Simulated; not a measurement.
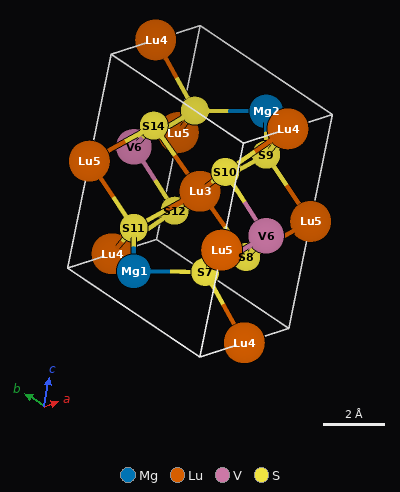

*The structure (ball-and-stick view of the cell of the calculation, seen at an oblique angle; atoms are numbered from 1 in the order of the input).*

## Run report: Lu3Mg2VS8, field-gradient calculation (part 1 of 2)

- system: Lu3Mg2VS8 (P-1, 14 atoms in the cell)
- method: DFT, PBE, plane-wave PAW, default files, scalar-relativistic, spin-polarised

The structure derives from a Materials Project entry. Figures and captions count atoms from 1; the log counts them from 0 in places.

**Input**
```yaml
crystal:
  lattice:
    - [7.5968154519, 0.0, 0.0]
    - [3.7017918644, 6.6366011943, 0.0]
    - [3.7210472052, 2.1680773022, 6.2821087003]
  atoms:
    - { symbol: Mg, position: [0.124598, 0.624629, 0.124752] }
    - { symbol: Mg, position: [0.875402, 0.375371, 0.875248] }
    - { symbol: Lu, position: [0.5, 0.5, 0.5] }
    - { symbol: Lu, position: [0.5, 0.0, 0.0] }
    - { symbol: Lu, position: [0.0, 0.0, 0.5] }
    - { symbol: V, position: [0.5, 0.0, 0.5], spin: 2.0 }
    - { symbol: S, position: [0.267094, 0.227206, 0.267369] }
    - { symbol: S, position: [0.732243, 0.232296, 0.273029] }
    - { symbol: S, position: [0.744479, 0.24432, 0.744494] }
    - { symbol: S, position: [0.272968, 0.232546, 0.73229] }
    - { symbol: S, position: [0.255521, 0.75568, 0.255506] }
    - { symbol: S, position: [0.727032, 0.767454, 0.26771] }
    - { symbol: S, position: [0.732906, 0.772794, 0.732631] }
    - { symbol: S, position: [0.267757, 0.767704, 0.726971] }
magnetization:
  spin_polarized: true
kpoints:
  mp_grid: { grid: [5, 5, 5] }
scf:
  occupations: { method: fermi_dirac, width: 0.02 }
hamiltonian:
  xc: pbe
  pseudopotentials: { kind: paw }
output:
  forces: true
  stress: true
  populations: true
  efg:
    quadrupole_moments_barn: { Mg: 0.1994, Lu: 3.49, V: -0.052, S: -0.0694 }
    contact_densities: true
```

Machine: 1 thread of Arm Neoverse V2, 112 GiB of memory available, shared host.

Run as:
```bash
dft run input.yaml --threads 1 --pin off --max-ram 3072MiB --backend cpu --events-out ev --progress --plain --runs-dir out
```

**Output**
```
Lu: projections on atomic orbitals take those of the free atom [Kr 4d10] 4f14 5s2 5p6 5d1 6s2, of charge +0.00 (hamiltonian.pseudopotentials.projection_atoms); the dataset's partial waves leave at most 5.1e-5 of an orbital's norm unspanned inside its sphere
Lu: output.efg is read without spin–orbit coupling, which moves field gradients at and beside such atoms by some per cent and up to a factor of two; PAW files take it under magnetization.noncollinear and magnetization.spin_orbit
Engine: dft, aarch64-unknown-linux-gnu
Pseudopotentials: kind: paw
Pseudopotential: Mg, paw, valence charge 10, recommended cutoff 420 eV (normal), Mg.paw
Pseudopotential: Lu, paw, valence charge 25, recommended cutoff 420 eV (normal), Lu.paw
Pseudopotential: V, paw, valence charge 13, recommended cutoff 420 eV (normal), V.paw
Pseudopotential: S, paw, valence charge 6, recommended cutoff 420 eV (normal), S.paw
Functional definition: PBE
  parameter kappa = 0.804
  parameter beta = 0.06672455060314922
  exchange = pbe_x(kappa = kappa, mu = beta*pi^2/3)
  correlation = pbe_c(beta = beta)
Crystal: 14 atoms, lattice volume = 316.725 Å³
Basis set: ecut = 420 eV, 6167 PW (Γ), exchange–correlation on 108×108×108 points (8 copies of the dense FFT grid, shifted against one another)
Bands: 95, of which v1, the nominal top of the filled ones, is band 78 counted from 1 (77 counted from 0)
Symmetry: 2 space group operations
Space group: P-1 (ITA 2), of the structure as read, at distance tolerance 6.8e-5 Å
Magnetic group: BNS 2.4 (UNI 4), of the structure as read, at distance tolerance 6.8e-5 Å
k-points: 63 of 125
Non-local potential: Mg, projectors of the file, l = 0: 3, l = 1: 2, l = 2: 1
Non-local potential: Lu, projectors of the file, l = 0: 3, l = 1: 2, l = 2: 2, l = 3: 3
Non-local potential: V, projectors of the file, l = 0: 3, l = 1: 2, l = 2: 3, l = 3: 1
Non-local potential: S, projectors of the file, l = 0: 2, l = 1: 2, l = 2: 2
PAW form: soft (Blöchl's): semilocal exchange-correlation on the pseudo side does not see the compensation charge
PAW one-centre angular grid: Mg, 110 points (default); XC on 64 Gauss nodes
PAW one-centre angular grid: Lu, 590 points (default); XC on 64 Gauss nodes
PAW one-centre angular grid: V, 590 points (default); XC on 64 Gauss nodes
PAW one-centre angular grid: S, 110 points (default); XC on 64 Gauss nodes
Initial density: superposition of atomic densities (chi_scale 0.1, normalization cell, long waves kept (reshape's long-wave potential 0.04 eV rms))
Starting moments: Σ|m| = 2 μB on 1 of 14 sites
Initial wavefunctions: pseudopotential atomic-orbital guess
Functional: x = pbe(κ = 0.804, μ = 0.2195149727645171), c = pbe(β = 0.06672455060314922)
SCF iter   1: F=—  HF=-58201.476066 eV  |F-HF|=—  |Δ(HF+E_count)|=         —  Δρ=2.73e-2 (↑2.73e-2 ↓2.56e-2)  dr2=2.04e1  dr2_m=8.53e-2  M=1.999 μB ∫|m|=2.214 μB  β_m=0.30  ethr=3.10e-3  ⟨swp⟩=6.6  Hψ=50741  notcnv=0  defer=201
Mixer restart at iter 1: flushing history
preconditioner: auto → Kerker (q_TF=auto, 2.425 Å⁻¹)  [metal: Δε(μ)=0.031 eV  Ē_g=9.239 eV  σ=0.020 eV  W_gap=0.37  n_scr=64 (ndim 8)  ℏωp=21.7 eV  f_vac=0.007  D(μ)=6.35/eV (n_scr^D=26)]
spin=Collinear: Kerker preconditioning applied to the charge; magnetization (m = ρ↑ − ρ↓) channel mixes plain (no charge-response kernel on spin).
SCF iter   2: F=—  HF=-58199.129279 eV  |F-HF|=—  |Δ(HF+E_count)|=    2.35e0  Δρ=1.87e-2 (↑1.87e-2 ↓1.79e-2)  dr2=1.13e1  dr2_m=4.94e-2  M=2.000 μB ∫|m|=2.278 μB  β_m=0.54  ethr=3.10e-3  ⟨swp⟩=3.9  Hψ=21602  notcnv=0  defer=1310
SCF iter   3: F=—  HF=-58197.297953 eV  |F-HF|=—  |Δ(HF+E_count)|=    1.83e0  Δρ=8.32e-3 (↑8.32e-3 ↓8.11e-3)  dr2=2.88e0  dr2_m=4.96e-3  M=2.000 μB ∫|m|=2.374 μB  β_m=0.47  ethr=3.10e-3  ⟨swp⟩=3.6  Hψ=20316  notcnv=0  defer=1253
SCF iter   4: F=—  HF=-58196.576670 eV  |F-HF|=—  |Δ(HF+E_count)|=   7.21e-1  Δρ=4.99e-3 (↑4.88e-3 ↓4.99e-3)  dr2=7.34e-1  dr2_m=5.33e-4  M=2.000 μB ∫|m|=2.414 μB  β_m=0.74  ethr=1.84e-3  ⟨swp⟩=4.0  Hψ=24720  notcnv=0  defer=1253
SCF iter   5: F=—  HF=-58196.580967 eV  |F-HF|=—  |Δ(HF+E_count)|=   4.30e-3  Δρ=2.49e-3 (↑2.49e-3 ↓1.87e-3)  dr2=2.19e-1  dr2_m=1.63e-3  M=2.000 μB ∫|m|=2.420 μB  β_m=0.74  ethr=4.70e-4  ⟨swp⟩=3.3  Hψ=24968  notcnv=0  defer=1259
SCF iter   6: F=—  HF=-58196.517550 eV  |F-HF|=—  |Δ(HF+E_count)|=   6.34e-2  Δρ=1.16e-3 (↑1.16e-3 ↓1.12e-3)  dr2=2.52e-2  dr2_m=5.23e-5  M=2.000 μB ∫|m|=2.405 μB  β_m=0.87  ethr=1.41e-4  ⟨swp⟩=4.2  Hψ=24107  notcnv=0  defer=1259
SCF iter   7: F=—  HF=-58196.535863 eV  |F-HF|=—  |Δ(HF+E_count)|=   1.83e-2  Δρ=7.43e-4 (↑7.43e-4 ↓5.69e-4)  dr2=9.91e-3  dr2_m=7.58e-5  M=2.000 μB ∫|m|=2.410 μB  β_m=0.87  ethr=1.62e-5  ⟨swp⟩=4.0  Hψ=35356  notcnv=0  defer=1262
SCF iter   8: F=—  HF=-58196.539100 eV  |F-HF|=—  |Δ(HF+E_count)|=   3.24e-3  Δρ=3.30e-4 (↑3.30e-4 ↓2.92e-4)  dr2=1.62e-3  dr2_m=2.02e-5  M=2.000 μB ∫|m|=2.404 μB  β_m=0.79  ethr=6.35e-6  ⟨swp⟩=3.1  Hψ=23850  notcnv=0  defer=1262
SCF iter   9: F=—  HF=-58196.539818 eV  |F-HF|=—  |Δ(HF+E_count)|=   7.18e-4  Δρ=2.66e-4 (↑2.66e-4 ↓2.32e-4)  dr2=8.41e-4  dr2_m=1.31e-5  M=2.000 μB ∫|m|=2.403 μB  β_m=0.63  ethr=1.04e-6  ⟨swp⟩=3.0  Hψ=27684  notcnv=0  defer=1262
SCF iter  10: F=—  HF=-58196.539684 eV  |F-HF|=—  |Δ(HF+E_count)|=   1.33e-4  Δρ=1.38e-4 (↑1.38e-4 ↓1.03e-4)  dr2=2.60e-4  dr2_m=6.04e-6  M=2.000 μB ∫|m|=2.403 μB  β_m=0.81  ethr=5.39e-7  ⟨swp⟩=2.1  Hψ=21434  notcnv=0  defer=1262
SCF iter  11: F=—  HF=-58196.539872 eV  |F-HF|=—  |Δ(HF+E_count)|=   1.88e-4  Δρ=8.91e-5 (↑8.91e-5 ↓3.81e-5)  dr2=6.44e-5  dr2_m=4.73e-6  M=2.000 μB ∫|m|=2.403 μB  β_m=0.91  ethr=1.67e-7  ⟨swp⟩=2.0  Hψ=21706  notcnv=0  defer=1262
SCF iter  12: F=—  HF=-58196.539894 eV  |F-HF|=—  |Δ(HF+E_count)|=   2.14e-5  Δρ=7.68e-5 (↑7.68e-5 ↓1.95e-5)  dr2=1.97e-5  dr2_m=4.06e-6  M=2.000 μB ∫|m|=2.403 μB  β_m=0.95  ethr=4.13e-8  ⟨swp⟩=2.5  Hψ=21904  notcnv=0  defer=1262
SCF iter  13: F=—  HF=-58196.539913 eV  |F-HF|=—  |Δ(HF+E_count)|=   1.95e-5  Δρ=6.39e-5 (↑6.39e-5 ↓2.63e-5)  dr2=1.32e-5  dr2_m=2.44e-6  M=2.000 μB ∫|m|=2.403 μB  β_m=0.88  ethr=1.26e-8  ⟨swp⟩=3.0  Hψ=27101  notcnv=0  defer=1262
SCF iter  14: F=—  HF=-58196.539917 eV  |F-HF|=—  |Δ(HF+E_count)|=   4.37e-6  Δρ=5.46e-5 (↑5.46e-5 ↓2.19e-5)  dr2=1.14e-5  dr2_m=1.77e-6  M=2.000 μB ∫|m|=2.403 μB  β_m=0.86  ethr=8.46e-9  ⟨swp⟩=3.0  Hψ=26956  notcnv=0  defer=1262
SCF iter  15: F=—  HF=-58196.539924 eV  |F-HF|=—  |Δ(HF+E_count)|=   6.35e-6  Δρ=4.31e-5 (↑4.31e-5 ↓1.38e-5)  dr2=6.11e-6  dr2_m=1.22e-6  M=2.000 μB ∫|m|=2.403 μB  β_m=0.83  ethr=7.30e-9  ⟨swp⟩=3.0  Hψ=24795  notcnv=0  defer=1262
SCF iter  16: F=—  HF=-58196.539928 eV  |F-HF|=—  |Δ(HF+E_count)|=   4.65e-6  Δρ=4.83e-5 (↑4.83e-5 ↓1.58e-5)  dr2=9.36e-6  dr2_m=1.26e-6  M=2.000 μB ∫|m|=2.403 μB  β_m=0.80  ethr=3.92e-9  ⟨swp⟩=3.0  Hψ=27872  notcnv=0  defer=1262
SCF iter  17: F=—  HF=-58196.539932 eV  |F-HF|=—  |Δ(HF+E_count)|=   3.92e-6  Δρ=2.98e-5 (↑2.98e-5 ↓9.66e-6)  dr2=5.06e-6  dr2_m=5.81e-7  M=2.000 μB ∫|m|=2.403 μB  β_m=0.90  ethr=3.92e-9  ⟨swp⟩=2.4  Hψ=21761  notcnv=0  defer=1262
SCF iter  18: F=—  HF=-58196.539935 eV  |F-HF|=—  |Δ(HF+E_count)|=   2.80e-6  Δρ=2.41e-5 (↑2.41e-5 ↓6.67e-6)  dr2=2.26e-6  dr2_m=3.98e-7  M=2.000 μB ∫|m|=2.403 μB  β_m=0.33  ethr=3.25e-9  ⟨swp⟩=2.5  Hψ=21760  notcnv=0  defer=1262
SCF iter  19: F=—  HF=-58196.539937 eV  |F-HF|=—  |Δ(HF+E_count)|=   1.78e-6  Δρ=2.03e-5 (↑2.03e-5 ↓4.75e-6)  dr2=1.23e-6  dr2_m=2.81e-7  M=2.000 μB ∫|m|=2.403 μB  β_m=0.68  ethr=1.45e-9  ⟨swp⟩=3.0  Hψ=23048  notcnv=0  defer=1262
SCF iter  20: F=—  HF=-58196.539940 eV  |F-HF|=—  |Δ(HF+E_count)|=   2.94e-6  Δρ=1.44e-5 (↑1.44e-5 ↓3.76e-6)  dr2=6.70e-7  dr2_m=1.30e-7  M=2.000 μB ∫|m|=2.403 μB  β_m=0.99  ethr=7.87e-10  ⟨swp⟩=3.0  Hψ=26055  notcnv=0  defer=1262
SCF iter  21: F=—  HF=-58196.539941 eV  |F-HF|=—  |Δ(HF+E_count)|=   1.04e-6  Δρ=1.13e-5 (↑1.13e-5 ↓2.36e-6)  dr2=3.19e-7  dr2_m=8.28e-8  M=2.000 μB ∫|m|=2.403 μB  β_m=0.99  ethr=4.29e-10  ⟨swp⟩=3.0  Hψ=29684  notcnv=0  defer=1262
SCF iter  22: F=—  HF=-58196.539941 eV  |F-HF|=—  |Δ(HF+E_count)|=   2.77e-7  Δρ=1.02e-5 (↑1.02e-5 ↓3.01e-6)  dr2=2.23e-7  dr2_m=6.98e-8  M=2.000 μB ∫|m|=2.403 μB  β_m=1.00  ethr=2.04e-10  ⟨swp⟩=2.9  Hψ=23893  notcnv=0  defer=1262
SCF iter  23: F=—  HF=-58196.539942 eV  |F-HF|=—  |Δ(HF+E_count)|=   7.39e-7  Δρ=1.04e-5 (↑1.04e-5 ↓6.10e-6)  dr2=4.29e-7  dr2_m=5.19e-8  M=2.000 μB ∫|m|=2.403 μB  β_m=0.72  ethr=1.43e-10  ⟨swp⟩=3.2  Hψ=29565  notcnv=0  defer=1262  recentre
SCF iter  24: F=—  HF=-58196.539941 eV  |F-HF|=—  |Δ(HF+E_count)|=   4.83e-7  Δρ=8.74e-6 (↑8.74e-6 ↓3.07e-6)  dr2=1.76e-7  dr2_m=4.86e-8  M=2.000 μB ∫|m|=2.403 μB  β_m=0.67  ethr=1.43e-10  ⟨swp⟩=3.1  Hψ=26770  notcnv=0  defer=1262
SCF iter  25: F=—  HF=-58196.539942 eV  |F-HF|=—  |Δ(HF+E_count)|=   2.33e-7  Δρ=5.81e-6 (↑5.81e-6 ↓2.38e-6)  dr2=1.24e-7  dr2_m=1.98e-8  M=2.000 μB ∫|m|=2.403 μB  β_m=0.83  ethr=1.13e-10  ⟨swp⟩=3.0  Hψ=30098  notcnv=0  defer=1262
SCF iter  26: F=—  HF=-58196.539942 eV  |F-HF|=—  |Δ(HF+E_count)|=   1.80e-7  Δρ=3.59e-6 (↑3.59e-6 ↓1.45e-6)  dr2=7.82e-8  dr2_m=7.49e-9  M=2.000 μB ∫|m|=2.403 μB  β_m=0.92  ethr=7.96e-11  ⟨swp⟩=2.4  Hψ=21864  notcnv=0  defer=1262
SCF iter  27: F=—  HF=-58196.539942 eV  |F-HF|=—  |Δ(HF+E_count)|=   9.85e-8  Δρ=3.64e-6 (↑3.64e-6 ↓1.31e-6)  dr2=5.00e-8  dr2_m=8.11e-9  M=2.000 μB ∫|m|=2.403 μB  β_m=0.79  ethr=5.01e-11  ⟨swp⟩=15.5  Hψ=98869  notcnv=0
SCF iter  28: F=-58196.539942 eV  HF=-58196.539942 eV  |F-HF|=3.92e-8  |Δ(HF+E_count)|=   1.81e-8  Δρ=2.36e-6 (↑2.36e-6 ↓1.05e-6)  dr2=5.21e-8  dr2_m=1.65e-9  M=2.000 μB ∫|m|=2.403 μB  ethr=3.21e-11  ⟨swp⟩=6.2  Hψ=57231  notcnv=0
SCF 1 converged in 28 iterations: F = -58196.539942 eV  dr2 = 5.21e-8
  greatest PAW one-centre occupation: 1.000 electrons in one spin orbital (limit 2), on the Mg atom at site 1 (counted from 0), in its partial waves of l = 0
```

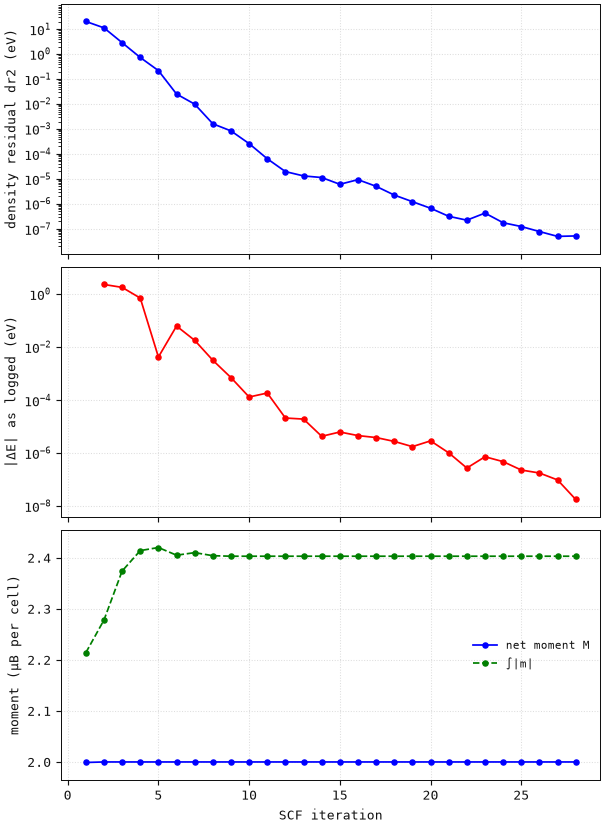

*Convergence of the self-consistent field: density residual dr2, size of the energy change and magnetic moment against the SCF iteration.*

The residual falls almost steadily, with no more than small rises. The net moment stays at 2.0 μB per cell.

```
SCF converged after 28 iterations
Magnetization: 2.0000 μB (79.0000 up, 77.0000 down)
Absolute magnetization: 2.4042 μB (∫|ρ↑−ρ↓|, with the PAW one-centre terms)
Spin contamination: 0.0534 ħ² per cell (⟨S²⟩ above its minimum at these occupations)
Per-site moments (μB) at R_I (Å): [(0.004552280303312176, 0.9994780947015552), (0.004552280303312268, 0.9994780947015551), (0.005070907616870329, 1.094088734855642), (0.005689383542107968, 1.0910161899737933), (0.005425053969210524, 1.0917099107254566), (1.7374055645882138, 1.0355150066602645), (-0.01545979256507342, 1.0307554456909214), (-0.01853955939967471, 1.0329713924765276), (-0.000964416639579584, 0.9994780947015551), (-0.01707094687461706, 1.0294809124834412), (-0.0009644166395795962, 0.9994780947015552), (-0.017070946874616848, 1.0294809124834414), (-0.015459792565073393, 1.0307554456909216), (-0.018539559399674627, 1.0329713924765276)]
Free energy (F): -58196.539942 eV
Harris-Foulkes:  -58196.539942 eV  (|F-HF|=3.92e-8)
Internal energy: -58196.529136 eV  (E = F + TS)
E sigma→0 (E₀):  -58196.534539 eV
Entropy (-TS):   -0.010806 eV (-0.772 meV/atom)
Fermi energy:    7.757530 eV
--- Per-component energies (eV) ---
  E_band       = -1290.697472
  E_kinetic    = 2601.721892
  E_local      = -31271.437343  (includes V_loc(G=0)·N_el)
  E_nonlocal   = 2100.235928
  E_hartree    = 13117.031493
  E_xc         = -1625.368978
  E_vxc        = -1721.439384  (∫ρ·V_xc dr)
  E_paw        = -28622.484989  (= ΣΔE_a)
  E_vpaw       = 766.168411  (= ΣTr[D̂ρ^β])
  E_aug_tail   = 0.000364  (compensation charges beyond the density's cutoff)
  E_ewald      = -14496.227504
  E_smearing   = -0.010806  (= −TS)
  E_closure    = -0.000000  (closes the sum)
  Σ components = -58196.539942   (vs F -58196.539942, Δ=0.00e0)
--- Forces (eV/Å), atoms counted from 1 ---
  atom   1  Mg    -0.00403935    -0.01707711    -0.01011727
  atom   2  Mg     0.00403935     0.01707711     0.01011727
  atom   3  Lu     0.00000000     0.00000000     0.00000000
  atom   4  Lu     0.00000000     0.00000000     0.00000000
  atom   5  Lu     0.00000000     0.00000000     0.00000000
  atom   6  V      0.00000000     0.00000000     0.00000000
  atom   7  S      0.02565743     0.02288733    -0.00564708
  atom   8  S      0.00361501    -0.01302508    -0.01814768
  atom   9  S     -0.01042189     0.01822874    -0.01763519
  atom  10  S     -0.01388628    -0.01166769     0.01967773
  atom  11  S      0.01042189    -0.01822874     0.01763519
  atom  12  S      0.01388628     0.01166769    -0.01967773
  atom  13  S     -0.02565743    -0.02288733     0.00564708
  atom  14  S     -0.00361501     0.01302508     0.01814768
  max |Σ_I F_I| component: 3.47e-18 eV/Å
```

Timing: the run behind this (14 atoms in its input) took 19 min on one thread of Arm Neoverse V2. The machine was shared with other jobs. The program was a development build.
